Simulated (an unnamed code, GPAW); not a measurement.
## Energy-loss spectra of AsN (model structure) at finite momentum

What would EELS show for AsN (model structure) at finite q? The structure is a model built here, which may or may not match a known phase. The cell is first relaxed with the unnamed code.

Program: GPAW 26.7.0. Level of theory: DFT, RPBE, plane-wave PAW (GPAW data sets), scalar-relativistic, RPA, finite momentum transfer. Results are calculated unless marked as measured.

### 1. Set-up

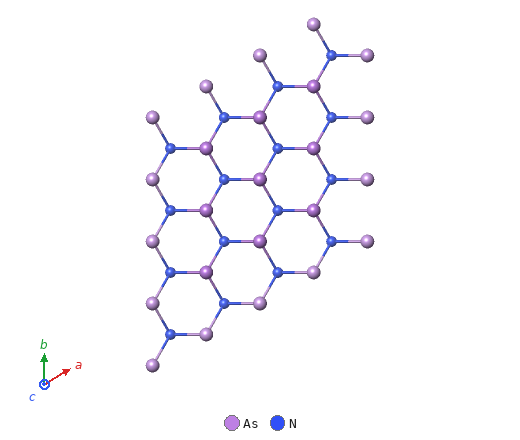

The cell as given, from above (arsenic purple, nitrogen blue). 3×3×1 cells are drawn. Some periodic images of atoms are drawn too.

The cell holds 2 atoms: 1 As and 1 N. Cell: a = 3.157 Å, b = 3.157 Å, c = 25.879 Å, α = 90.0°, β = 90.0°, γ = 60.0°. All P replaced by N in a single layer of AsP. Vacuum lies along c. The height across the vacuum is the one that the program set for its solve, not the one typed.

### 2. Relaxation

Spectra hang on bond lengths, so the cell is first brought to its minimum.

This step: DFT, RPBE, plane-wave PAW, default files, scalar-relativistic, relaxation (unnamed code).

File input.yaml:

```yaml
crystal:
  lattice:
    - [3.1569344921, -2.9e-09, 0.0]
    - [1.5784672485, 2.7339854668, 0.0]
    - [0.0, 0.0, 17.21363121]
  atoms:
    - { symbol: As, position: [0.6666666667, 0.6666666667, 0.53019821] }
    - { symbol: "N", position: [0.0, 0.0, 0.46980179] }
  periodic: [true, true, false]
kpoints:
  mp_grid: { grid: [8, 8, 1] }
scf:
  occupations: { method: fermi_dirac, width: 0.05 }
hamiltonian:
  xc: rpbe
output:
  forces: true
  stress: true
  write_density: true
  write_potential: true
  elf: true
  volumetric_format: npy
relax:
  f_tol: 0.02
  max_steps: 50
  cell: {}
```

Launch:

```
$ dft run input.yaml --threads 1 --pin off --max-ram 4096MiB --backend cpu --events-out ev --progress --plain --runs-dir out
```

Numbers of over 12 decimals in the logs are rounded to 6 here.

The log of the run:

```text
[...]
F+E_penalty+E_count = -5246.32949786 eV   max|allowed force component| = 1.448e-3 eV/Å   (the final SCF, on the basis selected at the relaxed cell)
  cell:  # Å, volume = 200.2070 Å³
    - [2.988809, -2.711956031683429e-9, 0]
    - [1.494405, 2.588385, 0]
    - [0, 0, 25.879283]
  atoms:
    - { symbol: As, position: [0.666667, 0.666667, 0.351054] }
    - { symbol: N, position: [1.7243445236561624e-17, 2.8170458543833037e-19, 0.314097] }
[key lines of the parts left out:]
SCF converged after 6 iterations
Free energy (F): -5246.329498 eV
Fermi energy:    -5.486844 eV
P = ½ c Tr σ = -0.0055 N/m
```

Elapsed: 27 s, on 1 thread of Arm Neoverse V1, shared host; peak memory 0.39 GiB.

With the open boundary the program solves in a cell lengthened to 25.9 Å along the normal; volumes below are of that cell.

The steps of the relaxation:

```csv
step,energy less that of the first step (eV),largest force component (eV/Å),volume (Å³)
1,0.0000,1.5592,223.36
2,-0.1979,0.5666,212.67
3,-0.2499,0.1532,194.86
4,-0.2607,0.0104,201.32
5,-0.2612,0.0007,200.51
6*,-0.2582,0.0004,200.51
7,-0.2583,0.0014,200.21
8*,-0.2583,0.0014,200.21
```

Relaxation steps marked * repeat the geometry before them on a plane-wave basis chosen anew for their cell, so energy and pressure can jump there.

The run keeps the 6 symmetry operations that it works with, so distortions that break them were not tested.

```csv
cell as run,before,after,change
a (Å),3.157,2.989,-5.3 %
b (Å),3.157,2.989,-5.3 %
```

The atoms that moved most (Å, along periodic axes as changes of fractional coordinates times the final cell, across vacuum about the mean position):

```csv
atom,dx,dy,dz,length
As1,0.000,0.000,-0.042,0.042
N2,0.000,0.000,0.042,0.042
```

The relaxed structure:

```
As N
1.0
     2.98881    0.00000    0.00000
     1.49440    2.58838    0.00000
     0.00000    0.00000   25.87928
As N
1 1
Direct
  0.66667 0.66667 0.35105
  0.00000 0.00000 0.31410
```

The relaxation ends with a largest force component of 0.0014 eV/Å.

### 3. Ground state

First the ground state: is it a metal or has it a gap?

This step: DFT, RPBE, plane-wave PAW (GPAW data sets), scalar-relativistic, ground state (GPAW 26.7.0).

The cell differs from the one that the last finished run ended in (c 25.879 → 17.214 Å).

File gs.py:

```python
from ase import Atoms
from ase.dft.bandgap import bandgap
from gpaw import GPAW, PW, FermiDirac

atoms = Atoms(['As', 'N'],
              cell=[[2.988809006909, -0.000000002707, 0.000000000000],
                    [1.494404505798, 2.588384525689, 0.000000000000],
                    [0.000000000000, 0.000000000000, 17.213631210000]],
              scaled_positions=[[0.666666666667, 0.666666666667, 0.527780197000],
                                [0.000000000000, 0.000000000000, 0.472219803000]],
              pbc=[True, True, False])
atoms.calc = GPAW(mode=PW(500), xc='RPBE', kpts={'size': (9, 9, 1), 'gamma': True},
                  occupations=FermiDirac(0.05), maxiter=150, txt='gs.txt')
print('energy (eV)', atoms.get_potential_energy())
print('Fermi level (eV)', atoms.calc.get_fermi_level())
print('valence electrons', atoms.calc.get_number_of_electrons())
print('gap (eV)', bandgap(atoms.calc, output=None)[0])
print('direct gap (eV)', bandgap(atoms.calc, direct=True, output=None)[0])
atoms.calc.write('gs.gpw')
```

Launch:

```
$ OMP_NUM_THREADS=1 python gs.py
```

The log of the run:

```text
__  _  _
 | _ |_)|_||  |
 |__||  | ||/\| - 26.7.0

Versions:
  Python: 3.12.14
  ASE:    3.29.0
  Numpy:  2.5.5
  Scipy:  1.18.1
  Libxc:  7.0.0

Input parameters:
  mode=PW(ecut=500.0),
  kpts=MonkhorstPack(size=(9, 9, 1), gamma=True),
  maxiter=150,
  occupations=Occupations(name='fermi-dirac', width=0.05, fixmagmom=False),
  xc=XC(name='RPBE')

Diagonalizing LCAO Hamiltonian
Converting LCAO to pw mode

[...]
|          6 |         2.493 |     0.000 |
|          7 |         2.493 |     0.000 |

Gap: 2.016 eV
Transition (v -> c):
  (s=0, k=3, n=4, [0.22, 0.22, 0.00]) -> (s=0, k=11, n=5, [0.44, 0.44, 0.00])
Direct/indirect transitions are different
Direct gap: 2.576 eV
Transition at: (s=0, k=6, n=4, [0.33, 0.33, 0.00])
vacuum-level: 2.674  # V

--- standard output ---
energy (eV) -10.580728
Fermi level (eV) -2.767325
valence electrons 10.0
gap (eV) 2.015523
direct gap (eV) 2.575674
[key lines of the parts left out:]
Converged in 10 steps
Free energy:     -10.580728
dipole moment: (-8.825219, -5.095243, 0.092552)  # |e|*Ang
```

This step gave:

| Property | Result |
| --- | --- |
| energy | -10.58 eV |
| Fermi energy | -2.767 eV |
| gap on the k-mesh | 2.016 eV |
| direct gap on the mesh | 2.576 eV |
| electrons | 10 |

There is a gap, 2.02 eV on this mesh (points off the mesh can give less).

### 4. Bands for the response

The response needs many more empty bands than the density does.

This step: DFT, RPBE, plane-wave PAW (GPAW data sets), scalar-relativistic, bands at fixed density (GPAW 26.7.0).

File nscf.py:

```python
from ase.dft.bandgap import bandgap
from gpaw import GPAW, FermiDirac

calc = GPAW('gs.gpw').fixed_density(kpts={'size': (24, 24, 1), 'gamma': True}, nbands=36, convergence={'bands': 30},
                                    occupations=FermiDirac(0.001), txt='nscf.txt')
print('gap (eV)', bandgap(calc, output=None)[0])
print('direct gap (eV)', bandgap(calc, direct=True, output=None)[0])
print('top band over the Fermi level (eV)', min(calc.get_eigenvalues(kpt=k)[29] for k in range(len(calc.get_ibz_k_points()))) - calc.get_fermi_level())
calc.write('full.gpw', mode='all')
```

Launch:

```
$ OMP_NUM_THREADS=1 python nscf.py
```

The log of the run:

```text
Diagonalizing LCAO Hamiltonian
Converting LCAO to pw mode
convergence criteria:
- Maximum integral of absolute [eigenst]ate change: 4e-08 eV^2 / valence electron
maximum number of iterations: 150

SCF iterations
|iter     |      energy | eigst |  dens |
|iter:   1||             | +3.56 |       |
|iter:   2||             | +2.16 |       |
|iter:   3||             | +0.50 |       |
[...]
|iter:  14||             | -6.69 |       |
|iter:  15||             | -7.10 |       |
|iter:  16||             | -7.55c|       |
SCF steps: 16
  __  _  _
 | _ |_)|_||  |
 |__||  | ||/\| - 26.7.0

Versions:
  Python: 3.12.14
  ASE:    3.29.0
  Numpy:  2.5.5
  Scipy:  1.18.1
  Libxc:  7.0.0

Input parameters:
  mode=PW(ecut=500.0),
  convergence={'bands': 30},
  gpts=array([16, 16, 90]),
  kpts=MonkhorstPack(size=(24, 24, 1), gamma=True),
  maxiter=150,
  nbands=36,
  occupations=Occupations(name='fermi-dirac', width=0.001, fixmagmom=False),
  parallel={},
  xc=XC(name='RPBE')

--- standard output ---
gap (eV) 1.967629
direct gap (eV) 2.575674
top band over the Fermi level (eV) 17.956464
```

This step gave:

| Quantity | Value |
| --- | --- |
| gap on the k-mesh | 1.968 eV |

### 5. Loss at finite momentum

At finite momentum transfer the loss function −Im 1/ε shows plasmons and single-particle transitions.

This step: DFT, RPBE, plane-wave PAW (GPAW data sets), scalar-relativistic, RPA, finite momentum transfer (GPAW 26.7.0).

File eels.py:

```python
import numpy as np
from gpaw.response.df import DielectricFunction

df = DielectricFunction('full.gpw', frequencies={'type': 'nonlinear', 'domega0': 0.03, 'omega2': 8},
                        ecut=30,
                        eta=0.1,
                        nbands=30,
                        truncation='2D',
                        txt='df.txt')
for i, q_c in enumerate([[0.0833333333, 0.0833333333, 0.0000000000], [0.1666666667, 0.1666666667, 0.0000000000], [0.3333333333, 0.3333333333, 0.0000000000], [0.5000000000, 0.5000000000, 0.0000000000], [0.7500000000, 0.7500000000, 0.0000000000], [1.0000000000, 1.0000000000, 0.0000000000]]):
    df.get_eels_spectrum(xc='RPA', q_c=np.array(q_c), filename=f'eels_{i}.csv')
```

Launch:

```
$ OMP_NUM_THREADS=1 python eels.py
```

The log of the run:

```text
Using integrator: PointIntegrator
NonLinearFrequencyDescriptor(from 0.000 to 44.519 eV, 450 points)
Nonperiodic BCs:  [False False  True]
Using integrator: PointIntegrator
NonLinearFrequencyDescriptor(from 0.000 to 44.519 eV, 450 points)
Nonperiodic BCs:  [False False  True]

Calculating chi0 body with:
    Ground state adapter containing:
    Number of spins: 1
    Number of kpoints: 576
    Number of irreducible kpoints: 61
    Number of completely occupied states: 5
    Number of partially occupied states: 5

    Linear response parametrization:
    q_c: [0.0833333333, 0.0833333333, 0.0]
    Number of frequency points: 450
    Planewave cutoff: 30.0
    Number of bands: 30
    Number of planewaves: 61
    Broadening (eta): 0.1

Integrating chi0 body.

Symmetries of q_c:
    Direct symmetries (Uq -> q): 2
    Indirect symmetries (TUq -> q): 0
In total 2 allowed symmetries.

300 groups of equivalent kpoints. 47.916667% reduction.

Integral kind: spectral function
```

Read-outs, printed or worked out from the files:

* centre of weight of the strongest loss peak in the window: 11.56 eV

The loss function −Im 1/ε(q,E) has structure finer than the step of the table below, so its rows give means over 2 eV, whole bins alone (the curve runs from 0 to 17.9 eV). Peaks (eV: height): q = 0.20 Å⁻¹ 8.7: 0.620, 11.3: 1.11, 12.0: 1.16, 15.6: 0.700; q = 0.40 Å⁻¹ 13.3: 0.588, 16.1: 0.608; q = 0.81 Å⁻¹ 3.9: 0.0529, 8.1: 0.104, 12.8: 0.246, 16.7: 0.254; q = 1.21 Å⁻¹ 11.5: 0.123, 12.8: 0.142, 14.1: 0.163, 17.1: 0.159; q = 1.82 Å⁻¹ 11.5: 0.0696, 14.2: 0.104, 15.9: 0.109, 17.7: 0.0963.

The momentum lies along (0.87, 0.50, 0.00); shown as far as the bands summed reach, 18 eV; for a sheet the height is as the program scales it. The loss function −Im 1/ε(q,E) by energy loss; means over each step:

```csv
energy loss (eV),q = 0.20 Å⁻¹,q = 0.40 Å⁻¹,q = 0.81 Å⁻¹,q = 1.21 Å⁻¹,q = 1.82 Å⁻¹
2,0.0222,0.0159,0.00915,0.00526,0.00380
4,0.0993,0.0516,0.0346,0.0222,0.0103
6,0.166,0.0731,0.0457,0.0406,0.0231
8,0.448,0.167,0.0806,0.0627,0.0386
10,0.780,0.283,0.119,0.0700,0.0419
12,0.988,0.480,0.211,0.121,0.0594
14,0.641,0.508,0.212,0.133,0.0748
16,0.560,0.505,0.214,0.125,0.0872
```

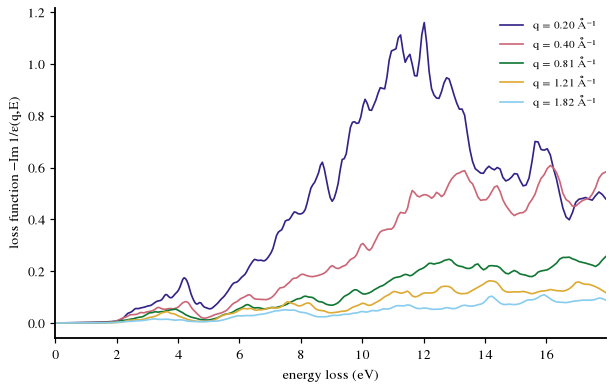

Loss function −Im 1/ε(q,E) against energy loss.

### 6. Outcome

* centre of weight of the strongest loss peak in the window (loss at finite momentum, q = 0.20 per Å): 11.6 eV

**Reading.** At q = 0.20 Å⁻¹ the loss function has distinct maxima near 11.2 eV, 12.0 eV, 12.8 eV and 15.7 eV. Heights and fine structure depend on the k-mesh and the broadening typed. The window ends at 18 eV, and stronger loss can lie above it. Excitons are missing, and the RPBE gap shifts the onset of loss.

[Machine, clock and banner lines and Python warnings are left out of the logs.]

[Logs are printed without paths, hosts, clocks, repeated set-up lines and the standing remarks that a program may print on its own settings, such as how far it seeks lower states.]

[Hosts, paths, dates, database ids (printed as entryN), source tags and the programs' standing remarks are cut or masked in the printed files.]
